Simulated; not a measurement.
# Rh: single-point calculation

- system: Rh (slab, 8 atoms in the cell)
- method: DFT PBE, scalar-relativistic, plane waves, PAW, PAW set soft_1, no spin polarisation

The structure derives from an entry of the Crystallography Open Database. Figures and captions count atoms from 1; the log counts them from 0 in places.

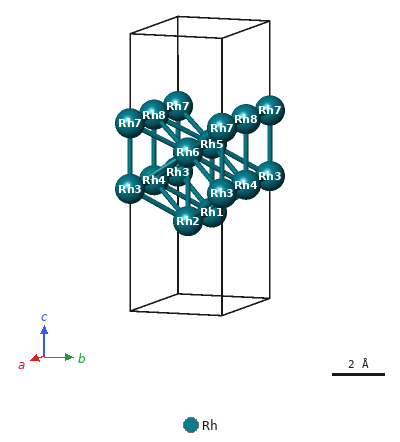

*The structure (ball-and-stick view of the cell of the calculation, with the vacuum cut short, seen slightly off an axis; atoms are numbered from 1 in the order of the input).*

### Results in brief

| quantity | value |
| --- | --- |
| outcome | converged |
| electrons treated | 136 |
| free energy | −51216.8761 eV |
| work function, top face | 4.63 eV |
| work function, bottom face | 4.69 eV |
| Fermi energy | 2.190 eV |
| gap on the k-point mesh | none (metallic) |
| work function (upper face) | 4.63 eV |
| largest force (length of the vector) | 0.727 eV/Å |
| hardware | 2 threads of Arm Neoverse N1, 98 GiB of memory available, shared host |
| wall time | 39 s (CPU time 76 s) |
| peak memory | 0.81 GiB |

### The input
```yaml
crystal:
  lattice:
    - [5.4165863261, 0.0, 0.0]
    - [0.0, 3.8301049221, 0.0]
    - [0.0, 0.0, 20.9401870278]
  atoms:
    - { symbol: Rh, position: [0.25, 0.5, 0.1910202614] }
    - { symbol: Rh, position: [0.75, 0.5, 0.1910202614] }
    - { symbol: Rh, position: [0.0, 0.0, 0.2556876199] }
    - { symbol: Rh, position: [0.5, 0.0, 0.2556876199] }
    - { symbol: Rh, position: [0.25, 0.5, 0.3203629171] }
    - { symbol: Rh, position: [0.75, 0.5, 0.3203629171] }
    - { symbol: Rh, position: [0.0, 0.0, 0.3791841504] }
    - { symbol: Rh, position: [0.5, 0.0, 0.3791841504] }
basis:
  ecutwfc: 420
kpoints:
  mp_grid: { grid: [5, 7, 1] }
hamiltonian:
  xc: pbe
  pseudopotentials: { kind: paw, paw: { folder: soft_1 } }
scf:
  occupations: { method: gaussian, width: 0.1 }
output:
  forces: true
  eigenvalues: true
efield:
  axis: 3
  dipole_correction: true
  ramp_width: 0.04
```

Launch command:
```bash
dft run input.yaml --threads 2 --pin off --max-ram 6144MiB --backend cpu --events-out ev --progress --plain --runs-dir out
```

### Output
```
Engine: dft, aarch64-unknown-linux-gnu
Pseudopotentials: kind: paw
Pseudopotential: Rh, paw, valence charge 17, recommended cutoff 420 eV (normal), [file]
Functional definition: PBE
  parameter kappa = 0.804
  parameter beta = 0.06672455060314922
  exchange = pbe_x(kappa = kappa, mu = beta*pi^2/3)
  correlation = pbe_c(beta = beta)
Crystal: 8 atoms, lattice volume = 434.427 Å³
Basis set: ecut = 420 eV, 8487 PW (Γ), exchange–correlation on 80×54×288 points (8 copies of the dense FFT grid, shifted against one another)
Bands: 82, of which v1, the nominal top of the filled ones, is band 68 counted from 1 (67 counted from 0)
Symmetry: 8 space group operations
Space group: Pmm2 (ITA 25), of the structure as read, at distance tolerance 7.6e-5 Å
k-points: 12 of 35
Non-local potential: Rh, projectors of the file, l = 0: 3, l = 1: 2, l = 2: 2, l = 3: 1
PAW form: soft (Blöchl's): semilocal exchange-correlation on the pseudo side does not see the compensation charge
PAW one-centre angular grid: Rh, 590 points (default); XC on 64 Gauss nodes
Initial density: superposition of atomic densities (neutral atoms: chi_scale 0, normalization atom)
Initial wavefunctions: pseudopotential atomic-orbital guess
Functional: x = pbe(κ = 0.804, μ = 0.2195149727645171), c = pbe(β = 0.06672455060314922)
SCF iter   1: F=—  HF=-51220.385718 eV  |F-HF|=—  |Δ(HF+E_count)|=         —  Δρ=4.71e-2  dr2=1.27e1  ethr=3.10e-3  p=-0.000 e·Å  D=-5.65e-6 V/Å  ΔV_dip=0.00 eV  dr2_dipole=3.36e-2  V_vac-E_F(+/−)=5.68/5.68 eV  ⟨swp⟩=8.2  Hψ=4291  notcnv=0  defer=1
efield: sawtooth ramp at fractional position 0.7651 (placed from the atoms, in the widest stretch of the axis that holds none; the zero of the levels goes with the place), width 0.0400; the density the first Hamiltonian is built on has a dipole p = -0.000 e·Å; the dipole correction subtracts the counter field D = -5.65e-6 V/Å, which shifts the + side's vacuum level by +0.00 eV against the − side's; the planar-averaged density in the ramp window peaks in size at 4.1e-5 e/Å³
preconditioner: auto → LDOS  [metal: Δε(μ)=0.003 eV  Ē_g=5.009 eV  σ=0.100 eV  W_gap=0.02  n_scr=90 (ndim 8)  ℏωp=15.1 eV  f_vac=0.650  D(μ)=16.17/eV (n_scr^D=130)  β→1.0]
SCF iter   2: F=—  HF=-51222.668215 eV  |F-HF|=—  |Δ(HF+E_count)|=    2.28e0  Δρ=6.05e-2  dr2=2.01e1  ethr=3.10e-3  p=0.008 e·Å  D=3.29e-3 V/Å  ΔV_dip=-0.07 eV  dr2_dipole=1.33e-2  V_vac-E_F(+/−)=4.75/4.82 eV  ⟨swp⟩=3.5  Hψ=2630  notcnv=0  defer=53
SCF iter   3: F=—  HF=-51217.073201 eV  |F-HF|=—  |Δ(HF+E_count)|=    5.60e0  Δρ=1.29e-2  dr2=6.94e-1  ethr=3.10e-3  p=0.003 e·Å  D=1.32e-3 V/Å  ΔV_dip=-0.03 eV  dr2_dipole=1.21e-2  V_vac-E_F(+/−)=4.97/5.00 eV  ⟨swp⟩=2.8  Hψ=2125  notcnv=0  defer=53
SCF iter   4: F=—  HF=-51216.881046 eV  |F-HF|=—  |Δ(HF+E_count)|=   1.92e-1  Δρ=2.72e-3  dr2=4.31e-2  ethr=5.11e-4  p=0.006 e·Å  D=2.48e-3 V/Å  ΔV_dip=-0.05 eV  dr2_dipole=3.47e-4  V_vac-E_F(+/−)=4.79/4.84 eV  ⟨swp⟩=3.0  Hψ=2406  notcnv=0  defer=53
SCF iter   5: F=—  HF=-51216.876563 eV  |F-HF|=—  |Δ(HF+E_count)|=   4.48e-3  Δρ=9.96e-4  dr2=1.10e-2  ethr=3.17e-5  p=0.006 e·Å  D=2.55e-3 V/Å  ΔV_dip=-0.05 eV  dr2_dipole=5.03e-5  V_vac-E_F(+/−)=4.71/4.77 eV  ⟨swp⟩=2.1  Hψ=1421  notcnv=0  defer=53
SCF iter   6: F=—  HF=-51216.876448 eV  |F-HF|=—  |Δ(HF+E_count)|=   1.15e-4  Δρ=3.80e-4  dr2=1.77e-3  ethr=8.06e-6  p=0.007 e·Å  D=3.06e-3 V/Å  ΔV_dip=-0.06 eV  dr2_dipole=4.30e-5  V_vac-E_F(+/−)=4.65/4.71 eV  ⟨swp⟩=2.1  Hψ=1349  notcnv=0  defer=53
SCF iter   7: F=—  HF=-51216.876370 eV  |F-HF|=—  |Δ(HF+E_count)|=   7.81e-5  Δρ=1.43e-4  dr2=1.30e-4  ethr=1.30e-6  p=0.008 e·Å  D=3.18e-3 V/Å  ΔV_dip=-0.07 eV  dr2_dipole=2.82e-6  V_vac-E_F(+/−)=4.63/4.69 eV  ⟨swp⟩=2.1  Hψ=1342  notcnv=0  defer=53
SCF iter   8: F=—  HF=-51216.876365 eV  |F-HF|=—  |Δ(HF+E_count)|=   4.83e-6  Δρ=4.93e-5  dr2=2.20e-5  ethr=9.53e-8  p=0.008 e·Å  D=3.27e-3 V/Å  ΔV_dip=-0.07 eV  dr2_dipole=2.18e-6  V_vac-E_F(+/−)=4.62/4.69 eV  ⟨swp⟩=2.2  Hψ=1478  notcnv=0  defer=53
SCF iter   9: F=—  HF=-51216.876056 eV  |F-HF|=—  |Δ(HF+E_count)|=   3.09e-4  Δρ=2.11e-5  dr2=2.83e-6  ethr=1.62e-8  p=0.008 e·Å  D=3.30e-3 V/Å  ΔV_dip=-0.07 eV  dr2_dipole=2.04e-8  V_vac-E_F(+/−)=4.62/4.69 eV  ⟨swp⟩=1.9  Hψ=1270  notcnv=0  defer=53
SCF iter  10: F=—  HF=-51216.876057 eV  |F-HF|=—  |Δ(HF+E_count)|=   7.80e-7  Δρ=7.80e-6  dr2=4.28e-7  ethr=2.08e-9  p=0.008 e·Å  D=3.31e-3 V/Å  ΔV_dip=-0.07 eV  dr2_dipole=1.33e-10  V_vac-E_F(+/−)=4.62/4.69 eV  ⟨swp⟩=1.9  Hψ=1223  notcnv=0  defer=53
SCF iter  11: F=-51216.876057 eV  HF=-51216.876057 eV  |F-HF|=4.64e-8  |Δ(HF+E_count)|=   2.11e-7  Δρ=3.01e-6  dr2=3.86e-8  ethr=7.35e-11  p=0.008 e·Å  D=3.31e-3 V/Å  ΔV_dip=-0.07 eV  dr2_dipole=4.26e-10  V_vac-E_F(+/−)=4.63/4.69 eV  ⟨swp⟩=13.9  Hψ=4528  notcnv=0
SCF 1 converged in 11 iterations: F = -51216.876057 eV  dr2 = 3.86e-8
  greatest PAW one-centre occupation: 1.000 electrons in one spin orbital (limit 2), on the Rh atom at site 5 (counted from 0), in its partial waves of l = 0
```

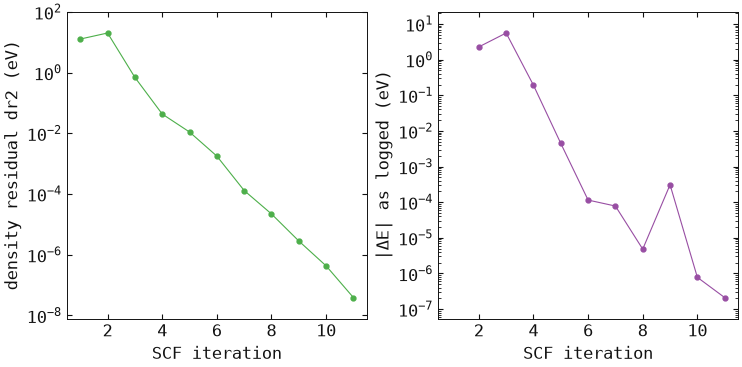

*Convergence of the self-consistent field: density residual dr2 and size of the energy change against the SCF iteration.*

The residual falls almost steadily, with no more than small rises.

```
SCF converged after 11 iterations
Free energy (F): -51216.876057 eV
Harris-Foulkes:  -51216.876057 eV  (|F-HF|=4.64e-8)
Internal energy: -51216.777359 eV  (E = F + TS)
E sigma→0 (E₀):  -51216.826708 eV
Entropy (-TS):   -0.098698 eV (-12.337 meV/atom)
Fermi energy:    2.189522 eV
Dipole field:    D = 0.003330 V/Å  (p = 0.007994 e·Å, saw-weighted, corrected)
Work function:   Φ+ = 4.6251 eV   Φ− = 4.6949 eV
Levels:          The Fermi level and band energies are counted from a zero that moves with the ramp; work functions are not
--- Per-component energies (eV) ---
  E_band       = -3361.950807
  E_kinetic    = 4281.789100
  E_local      = -171042.267204  (includes V_loc(G=0)·N_el)
  E_nonlocal   = 2397.093855
  E_hartree    = 82661.759789
  E_xc         = -1601.515072
  E_vxc        = -2008.005326  (∫ρ·V_xc dr)
  E_paw        = -28829.106019  (= ΣΔE_a)
  E_vpaw       = -2314.089391  (= ΣTr[D̂ρ^β])
  E_aug_tail   = 0.000672  (compensation charges beyond the density's cutoff)
  E_efield     = 0.000013  (sawtooth field / dipole correction)
  E_vefield    = -0.013832  (∫n·V_field dr)
  E_ewald      = 60915.467505
  E_smearing   = -0.098698  (= −TS)
  E_closure    = -0.000000  (closes the sum)
  Σ components = -51216.876057   (vs F -51216.876057, Δ=0.00e0)
--- Forces (eV/Å), atoms counted from 1 ---
  atom   1  Rh     0.00000000     0.00000000     0.72724311
  atom   2  Rh     0.00000000    -0.00000000     0.72724311
  atom   3  Rh    -0.00000000    -0.00000000    -0.64404674
  atom   4  Rh     0.00000000    -0.00000000    -0.64404674
  atom   5  Rh     0.00000000     0.00000000    -0.04471534
  atom   6  Rh     0.00000000     0.00000000    -0.04471534
  atom   7  Rh     0.00000000     0.00000000    -0.03850385
  atom   8  Rh    -0.00000000     0.00000000    -0.03850385
  max |Σ_I F_I| component: 4.56e-5 eV/Å
--- Band table (eV; the first three rows and the last of 12) ---
  k-point 0: bands = ["-76.5587", "-76.4924", "-76.4850", "-76.4777", "-75.9851", "-75.9542", "-75.8020", "-75.7690", "-44.6708", "-44.6341", "-44.6214", "-44.4278", "-44.4258", "-44.3446", "-44.3416", "-44.3233", "-44.3164", "-44.3137", "-44.3013", "-44.1795", "-44.0764", "-43.9966", "-43.8118", "-43.7906", "-43.7800", "-43.7725", "-43.7607", "-43.6569", "-43.5997", "-43.5930", "-43.5909", "-43.5651", "-4.4574", "-3.3433", "-3.3111", "-3.0796", "-3.0194", "-2.8340", "-2.7288", "-2.0635", "-2.0319", "-1.3423", "-1.1501", "-1.1371", "-1.1273", "-1.0021", "-0.8948", "-0.8228", "-0.7968", "-0.5324", "-0.4112", "-0.2765", "-0.1753", "0.2497", "0.7549", "0.8696", "0.9146", "0.9257", "1.0136", "1.2303", "1.7281", "1.8362", "1.8449", "1.8619", "2.1038", "2.2162", "2.2609", "2.3498", "2.4663", "2.4886", "2.5851", "2.7862", "2.9475", "3.0943", "3.2442", "5.3635", "5.3700", "5.8079", "5.8505", "5.9016", "6.6803", "7.3204"]
  k-point 1: bands = ["-76.5547", "-76.4924", "-76.4880", "-76.4776", "-75.9858", "-75.9542", "-75.8023", "-75.7689", "-44.6758", "-44.6331", "-44.6325", "-44.4527", "-44.4439", "-44.3810", "-44.3380", "-44.3097", "-44.3057", "-44.2949", "-44.2580", "-44.1837", "-44.0778", "-43.9933", "-43.8106", "-43.7882", "-43.7827", "-43.7703", "-43.7642", "-43.6582", "-43.5999", "-43.5921", "-43.5892", "-43.5655", "-4.2473", "-3.2318", "-3.1631", "-3.0128", "-2.8727", "-2.7551", "-2.7184", "-2.1897", "-2.1480", "-1.6186", "-1.4709", "-1.1523", "-0.9968", "-0.8645", "-0.6988", "-0.5832", "-0.4837", "-0.3996", "-0.2479", "-0.0939", "0.0343", "0.1728", "0.3258", "0.7728", "0.9112", "1.0695", "1.1526", "1.4413", "1.5435", "1.5860", "1.6999", "1.9307", "1.9469", "2.0304", "2.0914", "2.2410", "2.3357", "2.3498", "2.6784", "2.8814", "2.9136", "2.9834", "3.3257", "5.3626", "5.3903", "5.9601", "6.2020", "6.3463", "6.4598", "6.8798"]
  k-point 2: bands = ["-76.5440", "-76.4965", "-76.4923", "-76.4775", "-75.9873", "-75.9541", "-75.8029", "-75.7688", "-44.6901", "-44.6652", "-44.6311", "-44.4977", "-44.4451", "-44.3938", "-44.3287", "-44.3070", "-44.2843", "-44.2728", "-44.2303", "-44.1965", "-44.0730", "-43.9819", "-43.8053", "-43.7887", "-43.7854", "-43.7712", "-43.7636", "-43.6610", "-43.6015", "-43.5897", "-43.5846", "-43.5673", "-3.7374", "-3.0879", "-2.9348", "-2.8699", "-2.6681", "-2.5289", "-2.4212", "-2.3441", "-2.0290", "-1.7785", "-1.6439", "-1.0154", "-0.8691", "-0.7080", "-0.6433", "-0.3977", "-0.3946", "-0.2226", "-0.0421", "-0.0059", "0.0384", "0.3250", "0.4977", "0.5919", "0.7241", "0.7504", "1.1267", "1.2569", "1.3288", "1.4581", "1.6424", "1.9087", "1.9902", "2.0530", "2.0769", "2.2355", "2.2513", "2.2801", "2.7428", "2.8826", "2.8828", "2.8860", "3.6635", "4.1591", "5.2122", "5.2404", "6.0651", "6.7605", "7.4377", "7.5101"]
  k-point 11: bands = ["-76.5174", "-76.5056", "-76.4976", "-76.4880", "-75.9766", "-75.9659", "-75.7915", "-75.7808", "-44.6183", "-44.6074", "-44.5821", "-44.5125", "-44.4451", "-44.4086", "-44.3945", "-44.3693", "-44.3054", "-44.2666", "-44.2323", "-44.2176", "-43.9841", "-43.9016", "-43.8736", "-43.7905", "-43.7876", "-43.7802", "-43.7651", "-43.7621", "-43.5926", "-43.5849", "-43.5819", "-43.5770", "-2.5327", "-2.4882", "-2.3139", "-2.3042", "-1.9385", "-1.8839", "-1.7493", "-1.6482", "-1.5218", "-1.4899", "-1.2516", "-1.0919", "-0.9338", "-0.8102", "-0.7341", "-0.4822", "-0.3877", "-0.3861", "-0.2962", "-0.2459", "-0.1996", "0.1020", "0.1553", "0.3479", "0.4195", "0.4512", "0.6829", "0.7160", "0.7703", "0.8702", "0.9616", "1.2006", "1.5001", "1.5424", "1.7495", "1.8436", "2.0634", "2.1003", "2.2054", "2.2100", "2.6398", "3.1184", "3.9213", "4.5933", "4.7078", "5.6388", "5.8774", "6.4138", "6.7765", "7.3244"]
```

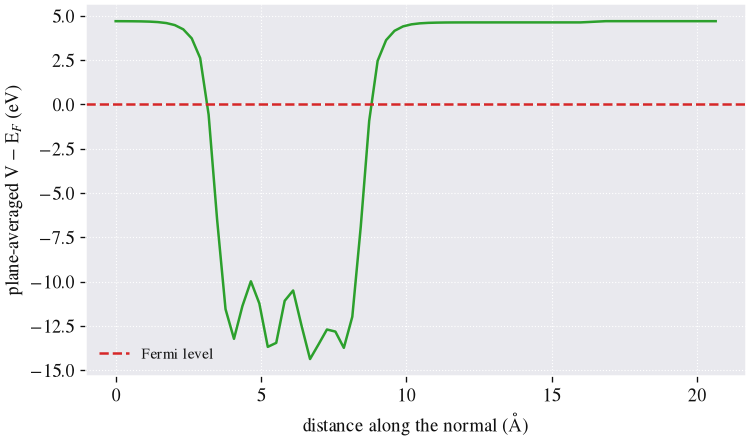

*Plane average of the electrostatic potential energy of an electron across the cell, from the Fermi level.*

The vacuum level lies 4.63 eV above the Fermi level on the upper side and 4.69 eV on the lower.

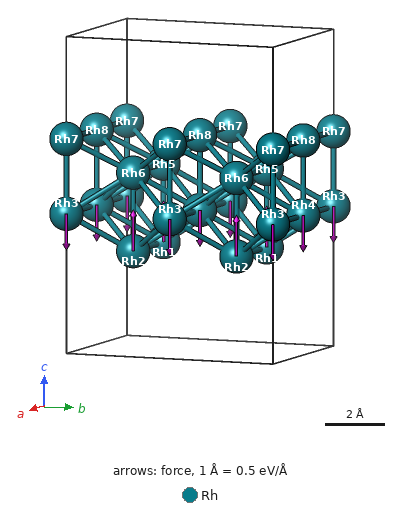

*Forces on the atoms as pink arrows (ball-and-stick view of the 1 × 2 repeat of the cell, with the vacuum cut short, seen slightly off an axis; atoms are numbered from 1 in the order of the input); the smallest are left out.*

The largest act on Rh1, Rh2 (0.73 eV/Å); Rh3, Rh4 (0.64 eV/Å). The geometry is not a stationary point of this energy.
